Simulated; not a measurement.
Field-gradient calculation, with input and output: CuO (part 1 of 2)

- system: CuO (Cc, 4 atoms in the cell)
- method: DFT, PBE, plane-wave PAW, default files, scalar-relativistic, spin-polarised

The structure derives from an entry of the Crystallography Open Database. Figures and captions count atoms from 1; the log counts them from 0 in places.

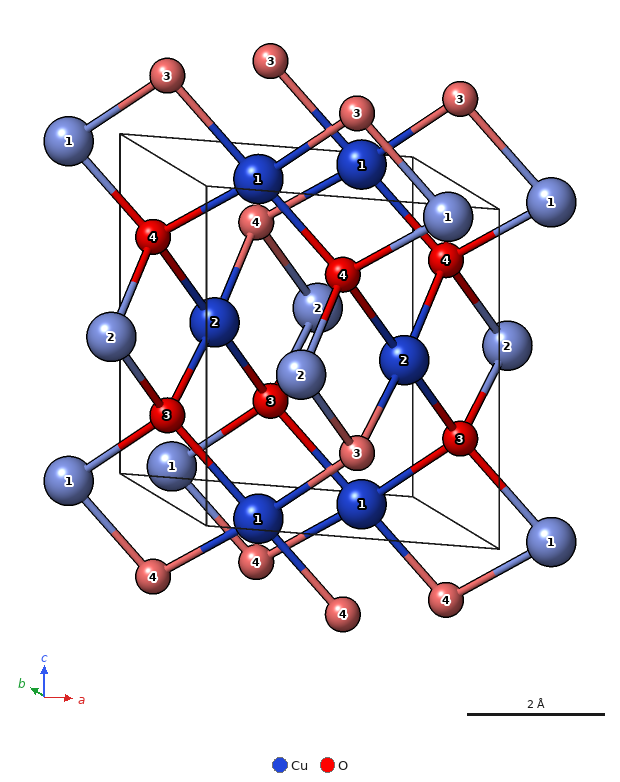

**Figure 1.** The input geometry (ball-and-stick view of the cell 2 times as large as that of the calculation, set on its symmetry axes, seen slightly off an axis; neighbours outside the cell are drawn fainter; atoms are numbered from 1 in the order of the input). Near neighbours in the crystal (not all of them lie inside the picture): Cu has 4 O at 1.89 to 2.04 Å; O has 4 Cu at 1.89 to 2.04 Å.

The input
```yaml
crystal:
  lattice:
    - [2.34635, -1.71415, 0.0]
    - [2.34635, 1.71415, 0.0]
    - [-0.851916964, 0.0, 5.065866805]
  atoms:
    - { symbol: Cu, position: [0.0033, 0.4967, 0.0], spin: 1.0 }
    - { symbol: Cu, position: [0.4967, 0.0033, 0.5], spin: 1.0 }
    - { symbol: O, position: [0.5719, 0.4073, 0.2602] }
    - { symbol: O, position: [0.4073, 0.5719, 0.7602] }
magnetization:
  spin_polarized: true
kpoints:
  mp_grid: { grid: [11, 11, 6] }
scf:
  occupations: { method: fermi_dirac, width: 0.02 }
hamiltonian:
  xc: pbe
  pseudopotentials: { kind: paw }
output:
  forces: true
  stress: true
  populations: true
  efg:
    quadrupole_moments_barn: { Cu: -0.22, O: -0.02558 }
    contact_densities: true
  write_density: true
  write_potential: true
  elf: true
  volumetric_format: npy
```

Run on 1 thread of Intel Xeon (Sapphire Rapids), 64 GiB of memory available, shared host.

Launched with:
```bash
dft run input.yaml --threads 1 --pin off --max-ram 3072MiB --backend cpu --events-out ev --progress --plain --runs-dir out
```

Log
```
Engine: dft, x86_64-unknown-linux-gnu
Pseudopotentials: kind: paw
Pseudopotential: Cu, paw, valence charge 19, recommended cutoff 420 eV (normal), Cu.paw
Pseudopotential: O, paw, valence charge 6, recommended cutoff 420 eV (normal), O.paw
Functional definition: PBE
  parameter kappa = 0.804
  parameter beta = 0.06672455060314922
  exchange = pbe_x(kappa = kappa, mu = beta*pi^2/3)
  correlation = pbe_c(beta = beta)
Crystal: 4 atoms, lattice volume = 40.750 Å³
Basis set: ecut = 420 eV, 793 PW (Γ), exchange–correlation on 40×40×72 points (8 copies of the dense FFT grid, shifted against one another)
Bands: 32, of which v1, the nominal top of the filled ones, is band 25 counted from 1 (24 counted from 0)
Symmetry: 2 space group operations
Space group: Cc (ITA 9), of the structure as read, at distance tolerance 3.4e-5 Å
Magnetic group: BNS 9.37 (UNI 44), of the structure as read, at distance tolerance 3.4e-5 Å
k-points: 204 of 726 (time reversal used)
Non-local potential: Cu, projectors of the file, l = 0: 3, l = 1: 2, l = 2: 3, l = 3: 1
Non-local potential: O, projectors of the file, l = 0: 2, l = 1: 2, l = 2: 1
PAW form: soft (Blöchl's): semilocal exchange-correlation on the pseudo side does not see the compensation charge
PAW one-centre angular grid: Cu, 590 points (default); XC on 64 Gauss nodes
PAW one-centre angular grid: O, 110 points (default); XC on 64 Gauss nodes
Initial density: superposition of atomic densities (chi_scale 0.1, normalization cell, long waves kept (reshape's long-wave potential 0.00 eV rms))
Starting moments: Σ|m| = 2 μB on 2 of 4 sites
Initial wavefunctions: pseudopotential atomic-orbital guess
Functional: x = pbe(κ = 0.804, μ = 0.2195149727645171), c = pbe(β = 0.06672455060314922)
iter 1 solved again at ethr=5.70e-4 eV; its pass at ethr=3.10e-3 eV (dr2=2.85e-1 eV) is discarded
SCF iter   1: F=—  HF=-14381.705156 eV  |F-HF|=—  |Δ(HF+E_count)|=         —  Δρ=8.46e-2 (↑8.36e-2 ↓8.46e-2)  dr2=2.87e-1  dr2_m=2.37e0  M=0.586 μB ∫|m|=0.634 μB  β_m=0.30  ethr=5.70e-4  ⟨swp⟩=1.0  Hψ=63333  notcnv=0
preconditioner: auto → Kerker (q_TF=auto, 2.823 Å⁻¹)  [metal: Δε(μ)=0.002 eV  Ē_g=13.317 eV  σ=0.020 eV  W_gap=0.02  n_scr=20 (ndim 8)  ℏωp=33.9 eV  f_vac=0.000  D(μ)=1.80/eV (n_scr^D=20)]
spin=Collinear: Kerker preconditioning applied to the charge; magnetization (m = ρ↑ − ρ↓) channel mixes plain (no charge-response kernel on spin).
SCF iter   2: F=—  HF=-14381.945412 eV  |F-HF|=—  |Δ(HF+E_count)|=   2.40e-1  Δρ=6.75e-2 (↑6.75e-2 ↓5.42e-2)  dr2=1.80e-1  dr2_m=1.23e0  M=0.570 μB ∫|m|=0.615 μB  β_m=0.30  ethr=5.70e-4  ⟨swp⟩=2.3  Hψ=17997  notcnv=0
SCF iter   3: F=—  HF=-14382.094097 eV  |F-HF|=—  |Δ(HF+E_count)|=   1.49e-1  Δρ=5.14e-2 (↑5.14e-2 ↓4.03e-2)  dr2=1.09e-1  dr2_m=7.02e-1  M=0.522 μB ∫|m|=0.564 μB  β_m=0.30  ethr=3.61e-4  ⟨swp⟩=2.0  Hψ=17635  notcnv=0  defer=327
SCF iter   4: F=—  HF=-14382.226679 eV  |F-HF|=—  |Δ(HF+E_count)|=   1.33e-1  Δρ=3.62e-2 (↑3.62e-2 ↓2.79e-2)  dr2=3.01e-2  dr2_m=3.83e-1  M=0.495 μB ∫|m|=0.535 μB  β_m=0.30  ethr=2.19e-4  ⟨swp⟩=2.1  Hψ=21121  notcnv=0  defer=536
SCF iter   5: F=—  HF=-14382.241859 eV  |F-HF|=—  |Δ(HF+E_count)|=   1.52e-2  Δρ=2.67e-2 (↑2.67e-2 ↓2.46e-2)  dr2=3.98e-3  dr2_m=2.45e-1  M=0.441 μB ∫|m|=0.478 μB  β_m=0.30  ethr=6.02e-5  ⟨swp⟩=2.1  Hψ=17914  notcnv=0  defer=719
SCF iter   6: F=—  HF=-14382.256317 eV  |F-HF|=—  |Δ(HF+E_count)|=   1.45e-2  Δρ=2.10e-2 (↑2.00e-2 ↓2.10e-2)  dr2=2.73e-4  dr2_m=1.57e-1  M=0.396 μB ∫|m|=0.431 μB  β_m=0.30  ethr=7.96e-6  ⟨swp⟩=2.0  Hψ=23596  notcnv=0  defer=713
SCF iter   7: F=—  HF=-14382.265680 eV  |F-HF|=—  |Δ(HF+E_count)|=   9.36e-3  Δρ=1.76e-2 (↑1.51e-2 ↓1.76e-2)  dr2=1.61e-3  dr2_m=9.98e-2  M=0.362 μB ∫|m|=0.395 μB  β_m=0.30  ethr=5.46e-7  ⟨swp⟩=2.0  Hψ=21785  notcnv=0  defer=713
SCF iter   8: F=—  HF=-14382.271107 eV  |F-HF|=—  |Δ(HF+E_count)|=   5.43e-3  Δρ=1.38e-2 (↑1.22e-2 ↓1.38e-2)  dr2=6.59e-4  dr2_m=6.31e-2  M=0.335 μB ∫|m|=0.365 μB  β_m=0.30  ethr=5.46e-7  ⟨swp⟩=2.1  Hψ=18732  notcnv=0  defer=713
SCF iter   9: F=—  HF=-14382.274976 eV  |F-HF|=—  |Δ(HF+E_count)|=   3.87e-3  Δρ=1.13e-2 (↑9.78e-3 ↓1.13e-2)  dr2=6.67e-4  dr2_m=4.13e-2  M=0.310 μB ∫|m|=0.338 μB  β_m=0.30  ethr=5.46e-7  ⟨swp⟩=2.0  Hψ=17455  notcnv=0  defer=713
Mixer restart at iter 9: flushing history
spin-set hold released at iteration 9 (site moments contracting): the magnetisation degrees of freedom join the quasi-Newton model from the next iteration; the mixer history was flushed
SCF iter  10: F=—  HF=-14382.277456 eV  |F-HF|=—  |Δ(HF+E_count)|=   2.48e-3  Δρ=9.17e-3 (↑8.07e-3 ↓9.17e-3)  dr2=3.97e-4  dr2_m=2.77e-2  M=0.288 μB ∫|m|=0.313 μB  β_m=0.48  ethr=5.46e-7  ⟨swp⟩=2.3  Hψ=18292  notcnv=0  defer=713
SCF iter  11: F=—  HF=-14382.283092 eV  |F-HF|=—  |Δ(HF+E_count)|=   5.64e-3  Δρ=3.11e-3 (↑3.06e-3 ↓3.11e-3)  dr2=1.80e-5  dr2_m=3.55e-3  M=0.197 μB ∫|m|=0.214 μB  β_m=0.82  ethr=5.46e-7  ⟨swp⟩=2.0  Hψ=24128  notcnv=0  defer=713
SCF iter  12: F=—  HF=-14382.284902 eV  |F-HF|=—  |Δ(HF+E_count)|=   1.81e-3  Δρ=1.27e-3 (↑1.27e-3 ↓8.46e-4)  dr2=1.27e-4  dr2_m=3.89e-4  M=0.118 μB ∫|m|=0.127 μB  β_m=0.91  ethr=3.60e-8  ⟨swp⟩=2.9  Hψ=27442  notcnv=0  defer=713
SCF iter  13: F=—  HF=-14382.285820 eV  |F-HF|=—  |Δ(HF+E_count)|=   9.18e-4  Δρ=1.65e-3 (↑1.16e-3 ↓1.65e-3)  dr2=1.69e-3  dr2_m=8.08e-5  M=0.052 μB ∫|m|=0.055 μB  β_m=0.63  ethr=3.60e-8  ⟨swp⟩=3.0  Hψ=30554  notcnv=0  defer=710  recentre
SCF iter  14: F=—  HF=-14382.285454 eV  |F-HF|=—  |Δ(HF+E_count)|=   3.66e-4  Δρ=4.23e-4 (↑3.84e-4 ↓4.23e-4)  dr2=4.99e-6  dr2_m=5.70e-5  M=0.038 μB ∫|m|=0.040 μB  β_m=0.82  ethr=3.60e-8  ⟨swp⟩=3.0  Hψ=27855  notcnv=0  defer=710
SCF iter  15: F=—  HF=-14382.285528 eV  |F-HF|=—  |Δ(HF+E_count)|=   7.45e-5  Δρ=1.91e-4 (↑1.91e-4 ↓1.23e-4)  dr2=1.91e-5  dr2_m=2.06e-6  M=0.003 μB ∫|m|=0.004 μB  β_m=0.91  ethr=9.98e-9  ⟨swp⟩=2.5  Hψ=24947  notcnv=0  defer=710
SCF iter  16: F=—  HF=-14382.285526 eV  |F-HF|=—  |Δ(HF+E_count)|=   1.74e-6  Δρ=2.73e-5 (↑2.73e-5 ↓1.22e-5)  dr2=4.04e-7  dr2_m=4.84e-8  M=-0.000 μB ∫|m|=0.000 μB  β_m=0.86  ethr=9.98e-9  ⟨swp⟩=2.0  Hψ=19086  notcnv=0  defer=708
SCF iter  17: F=—  HF=-14382.285526 eV  |F-HF|=—  |Δ(HF+E_count)|=   6.15e-8  Δρ=1.95e-5 (↑6.91e-6 ↓1.95e-5)  dr2=1.48e-7  dr2_m=2.67e-8  M=-0.001 μB ∫|m|=0.001 μB  β_m=0.93  ethr=8.07e-10  ⟨swp⟩=2.2  Hψ=21953  notcnv=0  defer=708
SCF iter  18: F=—  HF=-14382.285526 eV  |F-HF|=—  |Δ(HF+E_count)|=   4.77e-8  Δρ=6.63e-6 (↑3.66e-6 ↓6.63e-6)  dr2=1.37e-8  dr2_m=7.28e-9  M=-0.000 μB ∫|m|=0.001 μB  β_m=0.93  ethr=2.00e-10  ⟨swp⟩=10.0  Hψ=73698  notcnv=0
SCF iter  19: F=—  HF=-14382.285526 eV  |F-HF|=—  |Δ(HF+E_count)|=   1.01e-8  Δρ=1.68e-6 (↑1.68e-6 ↓1.39e-6)  dr2=1.46e-9  dr2_m=4.08e-10  M=-0.000 μB ∫|m|=0.000 μB  β_m=0.96  ethr=2.75e-11  ⟨swp⟩=6.4  Hψ=66855  notcnv=0
SCF iter  20: F=-14382.285526 eV  HF=-14382.285526 eV  |F-HF|=2.55e-11  |Δ(HF+E_count)|=   1.30e-9  Δρ=3.91e-7 (↑3.91e-7 ↓3.74e-7)  dr2=2.08e-10  dr2_m=1.95e-12  M=-0.000 μB ∫|m|=0.000 μB  ethr=2.92e-12  ⟨swp⟩=5.5  Hψ=57465  notcnv=0
SCF 1 converged in 20 iterations: F = -14382.285526 eV  dr2 = 2.08e-10
  greatest PAW one-centre occupation: 1.000 electrons in one spin orbital (limit 2), on the Cu atom at site 1 (counted from 0), in its partial waves of l = 0
```

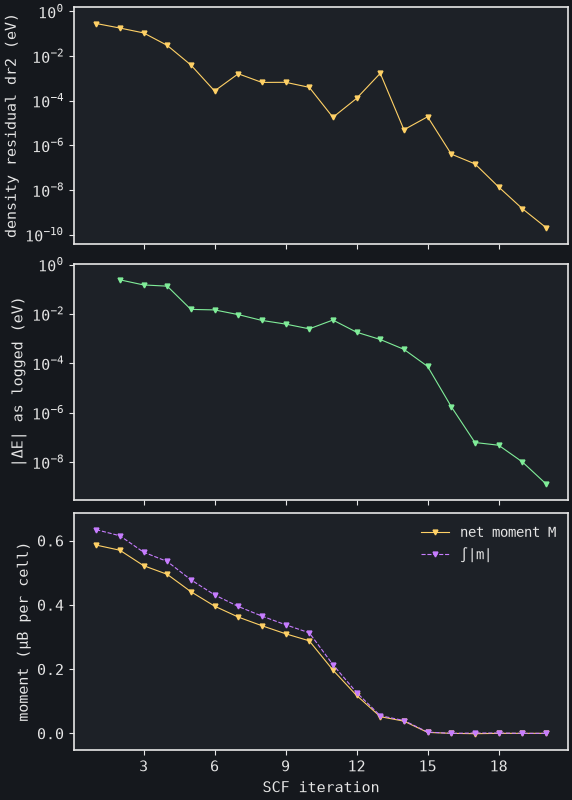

**Figure 2.** Convergence of the self-consistent field: density residual dr2, size of the energy change and magnetic moment against the SCF iteration. The residual falls unevenly and jumps up by a factor of two or more 4 times on the way down. The net moment goes from 0.6 to 0.0 μB per cell, and ∫|m| falls to zero.

```
WARN: the starting moments were not kept: the SCF closed with an absolute magnetisation of 4.9e-6 μB, where they sum to 2 μB in size (2 sites). That is at most 0.1 of that sum. Measured as dr2_m measures the in/out step, that magnetisation stands 1.9e-11 eV from none, at or under the dr2_threshold of 1.0e-7 eV: it is no larger than a step whose dr2_m would equal this threshold. The system may hold no moment; this SCF shows only that its start led to no more than that. To try another start: raise the starting moments (crystal.atoms[].spin, magnetization.per_species, magnetization.initial_magnetization, or on a non-collinear deck that types none of these the spinor_matrix: blocks that start its atoms; where the total moment is fixed, keep their sum and leave initial_magnetization as it is; typed ones take the place of any that the run laid by itself, positive ones on a crystal's lanthanoids without a Hubbard term where scf.initial_density.shell_occupations: [] is typed) or, if the notice of its spin-set hold's release reads "site moments contracting" or "site moments show no strong build", lengthen the hold (scf.mixing.spin_hold: { on: { confirm: 4 } }). Each may lead to a state that holds a moment. A second SCF, from the converged charge density, with the starting moments and any scf.initial_density.shell_occupations laid on it anew, would have followed, and was not run: the deck does not ask for one (magnetization.retry_lost_moments is false, the default). To let it run, set magnetization.retry_lost_moments: true and run the deck again, where that key's refused combinations let it; where memory then withholds it, that run's warning says so.
SCF converged after 20 iterations
Magnetization: -0.0000 μB (25.0000 up, 25.0000 down)
Absolute magnetization: 0.0000 μB (∫|ρ↑−ρ↓|, with the PAW one-centre terms)
Spin contamination: 0.0000 ħ² per cell (⟨S²⟩ above its minimum at these occupations)
Per-site moments (μB) at R_I (Å): [(-1.5206497156327873e-6, 0.7781640178874606), (-1.5206497155085587e-6, 0.7781640178874606), (-7.897873819495759e-7, 0.7781640178874606), (-7.897873819389646e-7, 0.7781640178874606)]
Free energy (F): -14382.285526 eV
Harris-Foulkes:  -14382.285526 eV  (|F-HF|=2.55e-11)
Internal energy: -14382.282126 eV  (E = F + TS)
E sigma→0 (E₀):  -14382.283826 eV
Entropy (-TS):   -0.003401 eV (-0.850 meV/atom)
Fermi energy:    12.163862 eV
--- Per-component energies (eV) ---
  E_band       = -858.700111
  E_kinetic    = 943.067031
  E_local      = -9688.319536  (includes V_loc(G=0)·N_el)
  E_nonlocal   = 879.178988
  E_hartree    = 4196.920817
  E_xc         = -323.873027
  E_vxc        = -415.766055  (∫ρ·V_xc dr)
  E_paw        = -3639.786002  (= ΣΔE_a)
  E_vpaw       = -970.707748  (= ΣTr[D̂ρ^β])
  E_aug_tail   = 0.005400  (compensation charges beyond the density's cutoff)
  E_ewald      = -6749.475796
  E_smearing   = -0.003401  (= −TS)
  E_closure    = -0.000000  (closes the sum)
  Σ components = -14382.285526   (vs F -14382.285526, Δ=0.00e0)
--- Forces (eV/Å), atoms counted from 1 ---
  atom   1  Cu    -0.67228669     0.29041363     0.60181294
  atom   2  Cu    -0.67228669    -0.29041363     0.60181294
  atom   3  O      0.67228723     0.36547224    -0.60181329
  atom   4  O      0.67228723    -0.36547224    -0.60181329
  max |Σ_I F_I| component: 1.08e-6 eV/Å
--- Stress (GPa, compression-positive) ---
        5.872498      -0.000000      -2.420592
       -0.000000       6.391265       0.000000
       -2.420592       0.000000       4.902905
  P = ⅓ Tr σ = 5.7222 GPa (57.222 kbar)
```

The run behind this (4 atoms in its input) took 74 s of wall time on one thread of Intel Xeon Platinum 8488C (Sapphire Rapids). The machine was shared with other jobs. The program was a development build.
